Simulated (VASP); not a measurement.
## Run report: Sc$_{2}$Si$_{2}$O$_{7}$, dielectric calculation (part 1 of 2)

Sc$_{2}$Si$_{2}$O$_{7}$ (11 atoms in the cell), computed with Kohn-Sham DFT of a periodic cell, PBE, VASP PAW PBE potentials, recommended, no spin polarisation (VASP 6.6.1).

The structure derives from an entry of the Crystallography Open Database. It belongs to a series of runs on one base structure; here: grid = ENCUT=340 k=3x3x3 EDIFF=1e-08 PREC=Accurate LREAL=False SIGMA=0.01.

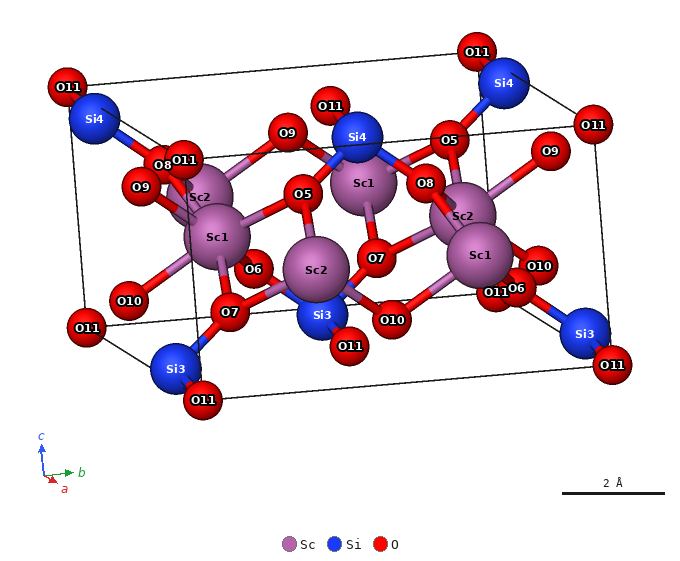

**Figure 1.** The structure as given in the input (ball-and-stick view of the cell 2 times as large as that of the calculation, set on its symmetry axes, seen slightly off an axis; atoms are numbered from 1 in the order of the input).

## Key numbers

```csv
quantity,value
outcome,converged
space group (tolerance 0.01 Å),C2/m (12)
electrons treated,72
Fermi energy of the self-consistent step,2.658 eV
gap on the k-point mesh,4.24 eV
"ε∞ (xx, yy, zz)","3.75, 3.67, 3.45"
hardware,"1 thread of Intel Xeon (Granite Rapids), 120 GiB of memory available, shared host"
wall time,3.6 min
peak memory,0.23 GiB
```

## Remarks

Settings chosen away from the usual ones: grid = ENCUT=340 k=3x3x3 EDIFF=1e-08 PREC=Accurate LREAL=False SIGMA=0.01. The settings depart from the standard set-up of this series, which can bear on the numbers.

## INCAR
```
SYSTEM = Sc2Si2O7
  ALGO = Normal
  EDIFF = 1E-8
  ENCUT = 340
  GGA = PE
  ISIF = 2
  ISMEAR = 0
  LASPH = .TRUE.
  LCHARG = .FALSE.
  LEPSILON = .TRUE.
  LREAL = .FALSE.
  LWAVE = .FALSE.
  NELM = 100
  PREC = Accurate
  SIGMA = 0.01
```

## KPOINTS
```
k-points
0
G
  3 3 3
  0 0 0
```

## POSCAR
```
Sc2Si2O7
1.0
    3.2800000000     -4.2900000000      0.0000000000
    3.2800000000      4.2900000000      0.0000000000
   -1.0767443201      0.0000000000      4.6160829357
Sc Si O
2 2 7
Direct
    0.3000000000      0.7000000000      0.5000000000
    0.7000000000      0.3000000000      0.5000000000
    0.7780000000      0.7780000000      0.0640000000
    0.2220000000      0.2220000000      0.9360000000
    0.4000000000      0.1000000000      0.7310000000
    0.9000000000      0.6000000000      0.2690000000
    0.6000000000      0.9000000000      0.2690000000
    0.1000000000      0.4000000000      0.7310000000
    0.5970000000      0.5970000000      0.7670000000
    0.4030000000      0.4030000000      0.2330000000
    0.0000000000      0.0000000000      0.0000000000
```

Launched with:
```bash
cat potpaw_PBE.64/Sc_sv/POTCAR potpaw_PBE.64/Si/POTCAR potpaw_PBE.64/O/POTCAR > POTCAR
mpirun -np 1 vasp_std > vasp.out
```

## OSZICAR
```
N       E                     dE             d eps       ncg     rms          rms(c)
DAV:   1     0.970542916763E+03    0.97054E+03   -0.27520E+04   860   0.125E+03
DAV:   2     0.931682703718E+02   -0.87737E+03   -0.86367E+03   932   0.496E+02
DAV:   3    -0.985760492600E+02   -0.19174E+03   -0.18494E+03  1396   0.199E+02
DAV:   4    -0.109502687097E+03   -0.10927E+02   -0.10904E+02  1344   0.570E+01
DAV:   5    -0.109669635511E+03   -0.16695E+00   -0.16669E+00  1400   0.863E+00    0.284E+01
DAV:   6    -0.922665424345E+02    0.17403E+02   -0.74365E+01  1240   0.611E+01    0.121E+01
DAV:   7    -0.924913214579E+02   -0.22478E+00   -0.69250E+00  1416   0.177E+01    0.637E+00
DAV:   8    -0.924329656562E+02    0.58356E-01   -0.16924E+00  1112   0.633E+00    0.199E+00
DAV:   9    -0.923654785081E+02    0.67487E-01   -0.62853E-01  1264   0.500E+00    0.608E-01
DAV:  10    -0.923620379362E+02    0.34406E-02   -0.65678E-02  1256   0.230E+00    0.276E-01
[... 128 further cycles ...]
RMM:   8    -0.949429872829E+00   -0.85900E-03   -0.37721E-04  1665   0.683E-02    0.159E-02
RMM:   9    -0.949821394514E+00   -0.39152E-03    0.19254E-04  1616   0.299E-02    0.455E-03
RMM:  10    -0.949732465784E+00    0.88929E-04    0.19731E-05  1670   0.146E-02    0.175E-03
RMM:  11    -0.949801490601E+00   -0.69025E-04    0.11861E-04  1643   0.745E-03    0.867E-04
RMM:  12    -0.949814797051E+00   -0.13306E-04    0.11969E-04  1664   0.580E-03    0.425E-04
RMM:  13    -0.949813540249E+00    0.12568E-05    0.17591E-04  1678   0.553E-03    0.162E-04
RMM:  14    -0.949819982354E+00   -0.64421E-05    0.16011E-04  1702   0.564E-03    0.101E-04
RMM:  15    -0.949818299952E+00    0.16824E-05    0.15243E-04  1643   0.570E-03    0.200E-05
RMM:  16    -0.949818407953E+00   -0.10800E-06    0.15368E-04  1620   0.573E-03    0.315E-05
RMM:  17    -0.949818679041E+00   -0.27109E-06    0.14671E-04  1619   0.580E-03    0.594E-06
```

## Parts of OUTCAR
```
SYSTEM = Sc2Si2O7
   EDIFF = 1E-8
   ENCUT = 340
   GGA = PE
   ISIF = 2
   ISMEAR = 0
   LASPH = .TRUE.
   LEPSILON = .TRUE.
   LREAL = .FALSE.
   NELM = 100
   PREC = Accurate

 Found     10 irreducible k-points:

 Following reciprocal coordinates:
            Coordinates               Weight
  0.000000  0.000000  0.000000      1.000000
  0.333333  0.000000  0.000000      4.000000
  0.333333  0.333333  0.000000      2.000000
 -0.333333  0.333333  0.000000      2.000000
  0.000000  0.000000  0.333333      2.000000
  0.333333  0.000000  0.333333      4.000000
   k-points           NKPTS =     10   k-points in BZ     NKDIM =     10   number of bands    NBANDS=     43
   number of dos      NEDOS =    301   number of ions     NIONS =     11
   total plane-waves  NPLWV =  30720
   dimension x,y,z NGX =    32 NGY =   32 NGZ =   30
   dimension x,y,z NGXF=    64 NGYF=   64 NGZF=   60
   ions per type =               2   2   7
   NGX,Y,Z   is equivalent  to a cutoff of   9.85,  9.85, 10.52 a.u.
   NGXF,Y,Z  is equivalent  to a cutoff of  19.70, 19.70, 21.04 a.u.
 SYSTEM =  Sc2Si2O7
   PREC   = accura    normal or accurate (medium, high low for compatibility)
   ISTART =      0    job   : 0-new  1-cont  2-samecut
   ICHARG =      2    charge: 1-file 2-atom 10-const
   ISPIN  =      1    spin polarized calculation?
   LNONCOLLINEAR =      F non collinear calculations
   LSORBIT =      F    spin-orbit coupling
   LASPH  =      T    aspherical Exc in radial PAW
   ENCUT  =  340.0 eV  24.99 Ry    5.00 a.u.   8.12  8.12  7.13*2*pi/ulx,y,z
   NELM   =    100;   NELMIN=  2; NELMDL= -5     # of ELM steps
   EDIFF  = 0.1E-07   stopping-criterion for ELM
   LREAL  =      F    real-space projection
   EDIFFG = 0.1E-06   stopping-criterion for IOM
   NSW    =      0    number of steps for IOM
   IBRION =     -1    ionic relax: 0-MD 1-quasi-New 2-CG
   NFREE  =      0    steps in history (QN), initial steepest desc. (CG)
   ISIF   =      2    stress and relaxation
   ISYM   =      2    0-nonsym 1-usesym 2-fastsym
   POTIM  = 0.5000    time-step for ionic-motion
   TEBEG  =    0.0;   TEEND  =   0.0 temperature during run
   PSTRESS=    0.0 pullay stress
   NELECT =      72.0000    total number of electrons
   NUPDOWN=      -1.0000    fix difference up-down
   EMIN   =  10.00;   EMAX   =-10.00  energy-range for DOS
   EFERMI =   0.00;   METHOD = LEGACY
   ISMEAR =     0;   SIGMA  =   0.01  broadening in eV -4-tet -1-fermi 0-gaus
   EFERMI_NEDOS =   21; number of points for ismear=-14 and -15
   IALGO  =     38    algorithm
   IMIX   =      4    mixing-type and parameters
     AMIX     =   0.40;   BMIX     =  1.00
     AMIX_MAG =   1.60;   BMIX_MAG =  1.00
  volume/ion in A,a.u.               =      11.81        79.70
  Fermi-wavevector in a.u.,A,eV,Ry     =   1.344748  2.541204 24.604040  1.808346
  Thomas-Fermi vector in A             =   2.472716
   LORBIT       =      0    0 simple, 1 ext, 2 COOP (PROOUT), +10 PAW based schemes
   GGA     = PE    functional components
   LHFCALC =     F    Hartree Fock is set to
   AEXX    =    0.0000 exact exchange contribution
   IVDW    =     0    specifies the selected vdW correction
   LEPSILON=     T    determine dielectric tensor
   LRPA    =     F    only Hartree local field effects (RPA)
 non-spin polarized calculation
 Gauss-broadening in eV      SIGMA  =   0.01
  energy-cutoff  :      340.00
  volume of cell :      129.91
 maximum number of plane-waves:      1856
   NGX = 17   NGY = 17   NGZ = 15

--------------------------------------- Ionic step        1  -------------------------------------------

 number of electron      72.0000012 magnetization

 E-fermi :   2.6577     XC(G=0): -10.2776     alpha+bet :-11.7299

 val. band max:        2.5599680804   @ k =   0.0000   0.0000   0.0000
 cond. band min:       6.8009945657   @ k =  -0.3333   0.3333   0.0000
 fundamental gap:      4.2410264853
 Fermi energy:         2.6577307856

 k-point     1 :       0.0000    0.0000    0.0000
  band No.  band energies     occupation
      1     -45.3035      2.00000
      2     -45.2815      2.00000
      3     -24.0197      2.00000
      4     -23.9953      2.00000
      5     -23.9952      2.00000
      6     -23.9156      2.00000
      7     -23.8793      2.00000
      8     -23.8025      2.00000
      9     -17.1825      2.00000
     10     -15.2223      2.00000
     11     -14.8269      2.00000
     12     -14.0114      2.00000
     13     -13.9194      2.00000
     14     -13.8670      2.00000
     15     -13.8167      2.00000
     16      -5.8096      2.00000
     17      -3.2866      2.00000
     18      -2.1198      2.00000
     19      -1.9213      2.00000
     20      -1.8959      2.00000
     21      -1.4646      2.00000
     22      -1.1317      2.00000
     23      -0.9773      2.00000
     24      -0.7787      2.00000
     25       0.2502      2.00000
     26       0.2621      2.00000
     27       0.3569      2.00000
     28       0.6618      2.00000
     29       0.6940      2.00000
     30       0.9987      2.00000
     31       1.6525      2.00000
     32       1.8013      2.00000
     33       1.9101      2.00000
     34       2.1211      2.00000
     35       2.2923      2.00000
     36       2.5600      2.00000
     37       7.0023      0.00000
     38       7.0749      0.00000
     39       7.4557      0.00000
     40       7.5400      0.00000
     41       7.5621      0.00000
     42       7.8119      0.00000
     43       8.1764      0.00000

 k-point     2 :       0.3333    0.0000    0.0000
  band No.  band energies     occupation
      1     -45.2988      2.00000
      2     -45.2862      2.00000
      3     -24.0153      2.00000
      4     -23.9824      2.00000
      5     -23.9686      2.00000
      6     -23.9285      2.00000
      7     -23.8749      2.00000
      8     -23.8440      2.00000
      9     -17.1158      2.00000
     10     -15.4051      2.00000
     11     -14.5793      2.00000
     12     -14.0929      2.00000
     13     -13.9610      2.00000
     14     -13.8822      2.00000
     15     -13.8301      2.00000
     16      -5.9074      2.00000
     17      -2.9253      2.00000
     18      -2.2490      2.00000
     19      -2.0221      2.00000
     20      -1.8732      2.00000
     21      -1.2963      2.00000
     22      -1.0714      2.00000
     23      -0.6506      2.00000
     24      -0.3517      2.00000
     25      -0.1220      2.00000
     26       0.1036      2.00000
     27       0.2521      2.00000
     28       0.4086      2.00000
     29       0.8193      2.00000
     30       1.0347      2.00000
     31       1.4052      2.00000
     32       1.7315      2.00000
     33       1.7982      2.00000
     34       2.0582      2.00000
     35       2.2005      2.00000
     36       2.4721      2.00000
     37       7.0294      0.00000
     38       7.1255      0.00000
     39       7.3308      0.00000
     40       7.5320      0.00000
     41       7.7490      0.00000
     42       7.7553      0.00000
     43       8.7354      0.00000

 k-point     3 :       0.3333    0.3333    0.0000
  band No.  band energies     occupation
      1     -45.2927      2.00000
      2     -45.2923      2.00000
      3     -24.0318      2.00000
      4     -23.9628      2.00000
      5     -23.9577      2.00000
      6     -23.9539      2.00000
      7     -23.8848      2.00000
      8     -23.8267      2.00000
      9     -17.0871      2.00000
     10     -15.3420      2.00000
     11     -14.5161      2.00000
     12     -14.1070      2.00000
     13     -14.0959      2.00000
     14     -14.0099      2.00000
     15     -13.7526      2.00000
     16      -5.9028      2.00000
     17      -2.5471      2.00000
     18      -2.3851      2.00000
     19      -2.0058      2.00000
     20      -1.9484      2.00000
     21      -1.0717      2.00000
     22      -0.8662      2.00000
     23      -0.6045      2.00000
     24      -0.5036      2.00000
     25      -0.1613      2.00000
     26      -0.0422      2.00000
     27       0.0112      2.00000
     28       0.5713      2.00000
     29       1.0001      2.00000
     30       1.0884      2.00000
     31       1.1504      2.00000
     32       1.3505      2.00000
     33       2.0338      2.00000
     34       2.0395      2.00000
     35       2.1596      2.00000
     36       2.2484      2.00000
     37       6.9265      0.00000
     38       7.2043      0.00000
     39       7.3030      0.00000
     40       7.6121      0.00000
     41       7.6633      0.00000
     42       7.6846      0.00000
     43       8.7779      0.00000
```
